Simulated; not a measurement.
# Which transitions make the dielectric constant of Li₂PbSiS₄?

Li₂PbSiS₄, tetragonal, space group I4̄2m (No. 121), with a = 6.462 Å and c = 7.733 Å. The run used r²SCAN, from independent transitions between the bands, on a mesh of 6 × 6 × 6 k-points, with Gaussian lines of 0.17 eV full width. The field points along the optic axis.

By the Kramers–Kronig relation, ε₂ at all energies fixes ε₁ at zero, which with the ions held still is ε∞.

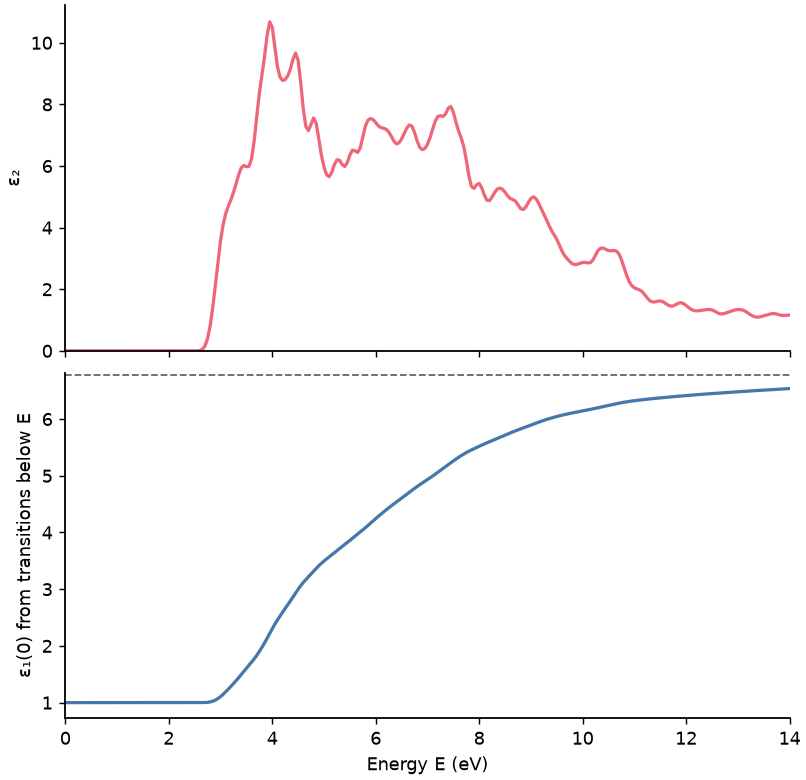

The lower curve adds up the transitions by ε₁(0) = 1 + (2/π) ∫ ε₂(E)/E dE, from zero to the energy on the axis. The dashed line marks where the run's own curve of ε₁ starts, 6.77. Half of what exceeds 1 is reached at 5.5 eV; transitions above 8 eV add 1.25. The integral ends at 6.54, so a small part comes from transitions beyond the plot. Weighted with E instead of 1/E, the same integral counts electrons: up to 14 eV it comes to 26.4 electrons for each Li₂PbSiS₄.

Without local fields ε∞ as a rule comes out larger than with them. Excitons are missing, so measured absorption is stronger near its onset. r²SCAN as a rule gives too small a gap, and with it too large a dielectric constant. Spin–orbit coupling, sizeable for Pb, isn't included.

Values given without a source come from calculations.

The run (SCF and optical response, r2SCAN, Li2SiPbS4, 8 atoms, k-mesh 5×5×5, cutoff 500 eV, dense mesh 6×6×6) took 92 s on 4 threads of Arm Neoverse V2, shared host.
